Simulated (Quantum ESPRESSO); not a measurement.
## Bands by layer and vacuum level of the (001) face of hcp Y (6-atom slab)

Aim: the bands that angle-resolved photoemission would see on the (001) face of hcp Y (6-atom slab), and the vacuum level.

Calculated with Quantum ESPRESSO 7.5; DFT, PBEsol, plane waves, ultrasoft GBRV pseudopotentials, scalar-relativistic.

**1. Set-up**

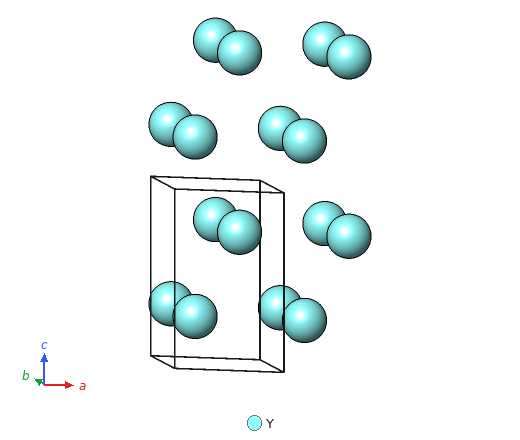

The cell as given, slightly off an axis (yttrium light teal). 2×2×2 cells are drawn.

Structure file:

```cif
data_structure
_symmetry_space_group_name_H-M 'P6_3/mmc'
_symmetry_Int_Tables_number 194
_cell_length_a 3.6474
_cell_length_b 3.6474
_cell_length_c 5.7306
_cell_angle_alpha 90.000
_cell_angle_beta 90.000
_cell_angle_gamma 120.000
_cell_volume 66.02
loop_
_atom_site_label
_atom_site_type_symbol
_atom_site_symmetry_multiplicity
_atom_site_Wyckoff_symbol
_atom_site_fract_x
_atom_site_fract_y
_atom_site_fract_z
_atom_site_occupancy
Y1 Y 2 c 0.66667 0.33333 0.75000 1
```

**2. The crystal that the slab is cut from**

The crystal itself, as given and without relaxation, is the reference for what the surface changes.

File scf.in:

```
&control
  calculation = 'scf'
  prefix = 'pes'
  outdir = './tmp'
  pseudo_dir = './pp'
  tprnfor = .true.
  tstress = .true.
/
&system
  ibrav = 0
  nat = 2
  ntyp = 1
  ecutwfc = 40.0
  ecutrho = 200.0
  occupations = 'smearing'
  nbnd = 15
  smearing = 'fd'
  degauss = 0.00367
/
&electrons
  conv_thr = 1.2e-08
  mixing_beta = 0.5
  electron_maxstep = 120
/
ATOMIC_SPECIES
Y 88.9058 y_pbesol_v1.4.uspp.F.UPF
CELL_PARAMETERS angstrom
 3.647400000 0.000000000 0.000000000
 -1.823700000 3.158741058 0.000000000
 0.000000000 0.000000000 5.730600000
ATOMIC_POSITIONS crystal
Y 0.666666667 0.333333333 0.750000000
Y 0.333333333 0.666666667 0.250000000
K_POINTS automatic
6 6 4 0 0 0
```

On the command line:

```sh
$ OMP_NUM_THREADS=1 mpirun -n 4 pw.x -nk 4 -in scf.in > scf.out
```

The log of the run:

```text
Program PWSCF v.7.5 starts

     This program is part of the open-source Quantum ESPRESSO suite
     for quantum simulation of materials; please cite
         "P. Giannozzi et al., J. Phys.:Condens. Matter 21 395502 (2009);
         "P. Giannozzi et al., J. Phys.:Condens. Matter 29 465901 (2017);
         "P. Giannozzi et al., J. Chem. Phys. 152 154105 (2020);
          URL
     in publications or presentations arising from this work. More details at

     Parallel version (MPI & OpenMP), running on       4 processor cores
     Number of MPI processes:                 4
     Threads/MPI process:                     1

     MPI processes distributed on     1 nodes
     14047 MiB available memory on the printing compute node when the environment starts

     Current dimensions of program PWSCF are:
     Max number of different atomic species (ntypx) = 10
     Max number of k-points (npk) =  40000
     Max angular momentum in pseudopotentials (lmaxx) =  4
     Message from routine setup:
     using ibrav=0 with symmetry is DISCOURAGED, use correct ibrav instead

     K-points division:     npool     =       4
     Subspace diagonalization in iterative solution of the eigenvalue problem:
     a serial algorithm will be used

     G-vector sticks info
     --------------------
     sticks:   dense  smooth     PW     G-vecs:    dense   smooth      PW
     Sum         649     517    163                21277    15247    2599

     Using Slab Decomposition

     bravais-lattice index     =            0
     lattice parameter (alat)  =       6.8926  a.u.
     unit-cell volume          =     445.5476 (a.u.)^3
     number of atoms/cell      =            2
     number of atomic types    =            1
     number of electrons       =        22.00
     number of Kohn-Sham states=           15
     kinetic-energy cutoff     =      40.0000  Ry
     charge density cutoff     =     200.0000  Ry
     scf convergence threshold =      1.2E-08
     mixing beta               =       0.5000
     number of iterations used =            8  plain     mixing
     Exchange-correlation= SLA  PW   PSX  PSC
                           (   1   4  10   8   0   0   0)

     celldm(1)=   6.892587  celldm(2)=   0.000000  celldm(3)=   0.000000
     celldm(4)=   0.000000  celldm(5)=   0.000000  celldm(6)=   0.000000

     crystal axes: (cart. coord. in units of alat)
               a(1) = (   1.000000   0.000000   0.000000 )
               a(2) = (  -0.500000   0.866025   0.000000 )
               a(3) = (   0.000000   0.000000   1.571147 )

     reciprocal axes: (cart. coord. in units 2 pi/alat)
               b(1) = (  1.000000  0.577350 -0.000000 )
               b(2) = (  0.000000  1.154701  0.000000 )
               b(3) = (  0.000000 -0.000000  0.636478 )

     PseudoPot. # 1 for Y  read from file:
     ./pp/y_pbesol_v1.4.uspp.F.UPF
     Pseudo is Ultrasoft + core correction, Zval = 11.0
     Generated by new atomic code, or converted to UPF format
     Using radial grid of  885 points,  6 beta functions with:
                l(1) =   0
                l(2) =   0
                l(3) =   1
                l(4) =   1
                l(5) =   2
                l(6) =   2
     Q(r) pseudized with  8 coefficients,  rinner =    1.200   1.200   1.200
                                                       1.200   1.200

     atomic species   valence    mass     pseudopotential
     Y                11.00    88.90580     Y ( 1.00)

     24 Sym. Ops., with inversion, found (12 have fractional translation)

   Cartesian axes

     site n.     atom                  positions (alat units)
         1        Y      tau(   1) = (   0.5000000   0.2886751   1.1783599  )
         2        Y      tau(   2) = (  -0.0000000   0.5773503   0.3927866  )

     number of k points=    21  Fermi-Dirac smearing, width (Ry)=  0.0037
                       cart. coord. in units 2pi/alat
        k(    1) = (   0.0000000   0.0000000   0.0000000), wk =   0.0138889
        k(    2) = (   0.0000000   0.0000000   0.1591195), wk =   0.0277778
        k(    3) = (   0.0000000   0.0000000  -0.3182389), wk =   0.0138889
        k(    4) = (   0.0000000   0.1924501   0.0000000), wk =   0.0833333
        k(    5) = (   0.0000000   0.1924501   0.1591195), wk =   0.1666667
        k(    6) = (   0.0000000   0.1924501  -0.3182389), wk =   0.0833333
        k(    7) = (   0.0000000   0.3849002   0.0000000), wk =   0.0833333
        k(    8) = (   0.0000000   0.3849002   0.1591195), wk =   0.1666667
        k(    9) = (   0.0000000   0.3849002  -0.3182389), wk =   0.0833333
        k(   10) = (   0.0000000  -0.5773503   0.0000000), wk =   0.0416667
        k(   11) = (   0.0000000  -0.5773503   0.1591195), wk =   0.0833333
        k(   12) = (   0.0000000  -0.5773503  -0.3182389), wk =   0.0416667
        k(   13) = (   0.1666667   0.2886751   0.0000000), wk =   0.0833333
        k(   14) = (   0.1666667   0.2886751   0.1591195), wk =   0.1666667
        k(   15) = (   0.1666667   0.2886751  -0.3182389), wk =   0.0833333
        k(   16) = (   0.1666667   0.4811252   0.0000000), wk =   0.1666667
        k(   17) = (   0.1666667   0.4811252   0.1591195), wk =   0.3333333
        k(   18) = (   0.1666667   0.4811252  -0.3182389), wk =   0.1666667
        k(   19) = (   0.3333333   0.5773503   0.0000000), wk =   0.0277778
        k(   20) = (   0.3333333   0.5773503   0.1591195), wk =   0.0555556
        k(   21) = (   0.3333333   0.5773503  -0.3182389), wk =   0.0277778

     Dense  grid:    21277 G-vectors     FFT dimensions: (  32,  32,  50)

     Smooth grid:    15247 G-vectors     FFT dimensions: (  27,  27,  48)

     Estimated max dynamical RAM per process >      33.98 MB

     Estimated total dynamical RAM >     120.34 MB

     Check: negative core charge=   -0.000001

     Initial potential from superposition of free atoms

     starting charge      21.9918, renormalised to      22.0000
     Starting wfcs are   26 randomized atomic wfcs

     total cpu time spent up to now is        0.8 secs

     per-process dynamical memory:    21.2 Mb

     Self-consistent Calculation

     iteration #  1     ecut=    40.00 Ry     beta= 0.50
     Davidson diagonalization with overlap
     ethr =  1.00E-02,  avg # of iterations =  2.0

     Threshold (ethr) on eigenvalues was too large:
     Diagonalizing with lowered threshold

     Davidson diagonalization with overlap
     ethr =  4.56E-05,  avg # of iterations =  4.4

     total cpu time spent up to now is        1.0 secs

     total energy              =    -185.31157592 Ry
     estimated scf accuracy    <       0.01317006 Ry

     iteration #  2     ecut=    40.00 Ry     beta= 0.50
     Davidson diagonalization with overlap
     ethr =  5.99E-05,  avg # of iterations =  1.6

     total cpu time spent up to now is        1.1 secs

     total energy              =    -185.31206465 Ry
     estimated scf accuracy    <       0.00180303 Ry

     iteration #  3     ecut=    40.00 Ry     beta= 0.50
     Davidson diagonalization with overlap
     ethr =  8.20E-06,  avg # of iterations =  3.3

     total cpu time spent up to now is        1.2 secs

     total energy              =    -185.31250738 Ry
     estimated scf accuracy    <       0.00011811 Ry

     iteration #  4     ecut=    40.00 Ry     beta= 0.50
     Davidson diagonalization with overlap
     ethr =  5.37E-07,  avg # of iterations =  3.3

     total cpu time spent up to now is        1.4 secs

     total energy              =    -185.31253929 Ry
     estimated scf accuracy    <       0.00002372 Ry

     iteration #  5     ecut=    40.00 Ry     beta= 0.50
     Davidson diagonalization with overlap
     ethr =  1.08E-07,  avg # of iterations =  3.0

     total cpu time spent up to now is        1.5 secs

     total energy              =    -185.31254441 Ry
     estimated scf accuracy    <       0.00000011 Ry

     iteration #  6     ecut=    40.00 Ry     beta= 0.50
     Davidson diagonalization with overlap
     ethr =  5.21E-10,  avg # of iterations =  8.7

     total cpu time spent up to now is        1.8 secs

     total energy              =    -185.31254528 Ry
     estimated scf accuracy    <       0.00000035 Ry

     iteration #  7     ecut=    40.00 Ry     beta= 0.50
     Davidson diagonalization with overlap
     ethr =  5.21E-10,  avg # of iterations =  3.5

     total cpu time spent up to now is        1.9 secs

     total energy              =    -185.31254532 Ry
     estimated scf accuracy    <       0.00000002 Ry

     iteration #  8     ecut=    40.00 Ry     beta= 0.50
     Davidson diagonalization with overlap
     ethr =  8.06E-11,  avg # of iterations =  2.8

     total cpu time spent up to now is        2.0 secs

     End of self-consistent calculation

          k = 0.0000 0.0000 0.0000 (  1899 PWs)   bands (ev):

   -33.2443 -33.1719 -13.5413 -13.0761 -13.0761 -12.9878 -12.9878 -12.9495
     4.6958   7.4983  10.2239  11.0925  11.0925  11.3834  11.6902

          k = 0.0000 0.0000 0.1591 (  1870 PWs)   bands (ev):

   -33.2338 -33.1826 -13.4588 -13.0632 -13.0632 -13.0407 -13.0008 -13.0008
     5.0923   7.1607  10.0100  10.9506  10.9507  11.0143  11.4002

          k = 0.0000 0.0000-0.3182 (  1882 PWs)   bands (ev):

   -33.2083 -33.2083 -13.2541 -13.2541 -13.0321 -13.0321 -13.0321 -13.0321
     6.1143   6.1143  10.2954  10.2954  11.0148  11.0148  11.0148

          k = 0.0000 0.1925 0.0000 (  1872 PWs)   bands (ev):

   -33.2314 -33.1675 -13.4940 -13.1692 -13.1070 -13.0840 -13.0005 -12.9725
     5.2618   8.0075   9.7069  10.1980  11.1538  11.5719  11.6789

          k = 0.0000 0.1925 0.1591 (  1900 PWs)   bands (ev):

   -33.2221 -33.1769 -13.4341 -13.1520 -13.1322 -13.0916 -13.0163 -13.0068
     5.6267   7.6608   9.5085  10.2885  10.8939  11.1952  11.3065

          k = 0.0000 0.1925-0.3182 (  1910 PWs)   bands (ev):

   -33.1996 -33.1996 -13.2879 -13.2879 -13.0774 -13.0774 -13.0541 -13.0541
     6.5915   6.5915   9.9394   9.9394  10.7611  10.7611  11.3976

          k = 0.0000 0.3849 0.0000 (  1896 PWs)   bands (ev):

   -33.2028 -33.1611 -13.3784 -13.3568 -13.2642 -13.1646 -13.0390 -13.0294
     6.6400   8.5216   8.8901   9.4702  10.9046  10.9557  11.0649

          k = 0.0000 0.3849 0.1591 (  1911 PWs)   bands (ev):

   -33.1967 -33.1673 -13.4377 -13.3313 -13.2266 -13.1451 -13.0495 -13.0418
     6.8527   8.2418   8.9836   9.5977  10.5484  10.9972  11.3162

          k = 0.0000 0.3849-0.3182 (  1906 PWs)   bands (ev):

   -33.1820 -33.1820 -13.4160 -13.4160 -13.1023 -13.1023 -13.0976 -13.0976
     7.4599   7.4599   9.5013   9.5013  10.5360  10.5360  12.0082

          k = 0.0000-0.5774 0.0000 (  1914 PWs)   bands (ev):

   -33.1851 -33.1613 -13.4505 -13.3492 -13.2920 -13.1921 -13.1007 -13.0448
     7.6854   8.1760   8.5479   9.2502  10.7315  10.8225  11.3905

          k = 0.0000-0.5774 0.1591 (  1902 PWs)   bands (ev):

   -33.1816 -33.1648 -13.4950 -13.4140 -13.2028 -13.1709 -13.0768 -13.0667
     7.5501   8.1075   9.0754   9.1253  10.8624  11.0182  11.1555

          k = 0.0000-0.5774-0.3182 (  1908 PWs)   bands (ev):

   -33.1732 -33.1732 -13.4934 -13.4934 -13.1192 -13.1192 -13.0990 -13.0990
     7.7125   7.7125   9.4191   9.4191  10.7210  10.7210  12.1153

          k = 0.1667 0.2887 0.0000 (  1903 PWs)   bands (ev):

   -33.2105 -33.1622 -13.4115 -13.2670 -13.2568 -13.1308 -13.0495 -13.0182
     6.2628   8.7145   9.1310   9.4346  10.7601  10.8162  11.3994

          k = 0.1667 0.2887 0.1591 (  1906 PWs)   bands (ev):

   -33.2034 -33.1693 -13.4135 -13.2849 -13.2012 -13.1483 -13.0668 -13.0203
     6.5489   8.3425   9.1037   9.5785  10.5924  10.9272  11.2453

          k = 0.1667 0.2887-0.3182 (  1908 PWs)   bands (ev):

   -33.1864 -33.1864 -13.3661 -13.3661 -13.1312 -13.1312 -13.0708 -13.0708
     7.3330   7.3330   9.6005   9.6005  10.4042  10.4042  11.8115

          k = 0.1667 0.4811 0.0000 (  1909 PWs)   bands (ev):

   -33.1852 -33.1612 -13.4019 -13.3197 -13.2936 -13.2207 -13.0993 -13.0991
     7.6909   8.6613   8.6785   9.1356  10.5011  10.8131  11.2652

          k = 0.1667 0.4811 0.1591 (  1910 PWs)   bands (ev):

   -33.1817 -33.1647 -13.4460 -13.3843 -13.2469 -13.1722 -13.1256 -13.0563
     7.7397   8.4656   8.9516   9.3640  10.3799  10.4850  11.3754

          k = 0.1667 0.4811-0.3182 (  1910 PWs)   bands (ev):

   -33.1732 -33.1732 -13.4514 -13.4514 -13.1972 -13.1972 -13.0655 -13.0655
     8.0246   8.0246   9.5287   9.5287  10.0959  10.0959  11.9882

          k = 0.3333 0.5774 0.0000 (  1905 PWs)   bands (ev):

   -33.1688 -33.1688 -13.3826 -13.2920 -13.2920 -13.1907 -13.1901 -13.1901
     8.6667   8.6963   8.6963   8.9112  10.4146  10.4146  11.6492

          k = 0.3333 0.5774 0.1591 (  1896 PWs)   bands (ev):

   -33.1688 -33.1688 -13.3755 -13.3755 -13.3550 -13.2194 -13.1038 -13.1038
     8.8025   8.8099   8.8099   8.9585  10.0931  10.0931  11.6683

          k = 0.3333 0.5774-0.3182 (  1896 PWs)   bands (ev):

   -33.1688 -33.1688 -13.4235 -13.4235 -13.2878 -13.2878 -13.0530 -13.0530
     8.9769   8.9769   8.9803   8.9803   9.7586   9.7586  12.0776

     the Fermi energy is     9.3980 ev

!    total energy              =    -185.31254532 Ry
     estimated scf accuracy    <          4.2E-09 Ry
     smearing contrib. (-TS)   =      -0.00231860 Ry
     internal energy E=F+TS    =    -185.31022672 Ry

     The total energy is F=E-TS. E is the sum of the following terms:
     one-electron contribution =     -42.10641366 Ry
     hartree contribution      =      26.36009146 Ry
     xc contribution           =     -54.29237062 Ry
     ewald contribution        =    -115.27153389 Ry

     convergence has been achieved in   8 iterations

     Forces acting on atoms (cartesian axes, Ry/au):

     atom    1 type  1   force =     0.00000000    0.00000000    0.00000000
     atom    2 type  1   force =    -0.00000000   -0.00000000    0.00000000

     Total force =     0.000000     Total SCF correction =     0.000000

     Computing stress (Cartesian axis) and pressure

          total   stress  (Ry/bohr**3)                   (kbar)     P=      -20.64
  -0.00011770  -0.00000000   0.00000000          -17.31       -0.00        0.00
  -0.00000000  -0.00011770   0.00000000           -0.00      -17.31        0.00
   0.00000000   0.00000000  -0.00018552            0.00        0.00      -27.29

     XML data file, charge density, pseudopotentials, collected wavefunctions

     Called by init_run:

     Called by electrons:

     Called by c_bands:

     Called by *egterg:

     Called by h_psi:
                                        0.00s GPU  (     224 calls)

     General routines

     Parallel routines

=------------------------------------------------------------------------------=
   JOB DONE.
=------------------------------------------------------------------------------=
```

The job ended after 2.8 s (4 MPI ranks of AMD EPYC 9R45, shared host; 10 s of CPU time).

Numbers from this step:

| Item | Value |
| --- | --- |
| free energy | -2521.3056 eV |
| Fermi energy | 9.398 eV |
| pressure | -2.064 GPa |

The run ends at a pressure of -2.06 GPa.

[end of part 1 of 4]

[Logs are printed without paths, hosts, clocks, repeated set-up lines and the standing remarks that a program may print on its own settings, such as how far it seeks lower states.]

[Hosts, paths, dates, database ids (printed as entryN), source tags and the programs' standing remarks are cut or masked in the printed files.]

[Maps of the electrostatic potential energy from the unnamed code leave out the sawtooth potential of an applied field or a dipole correction, so their vacuum need not be flat; work functions include it.]
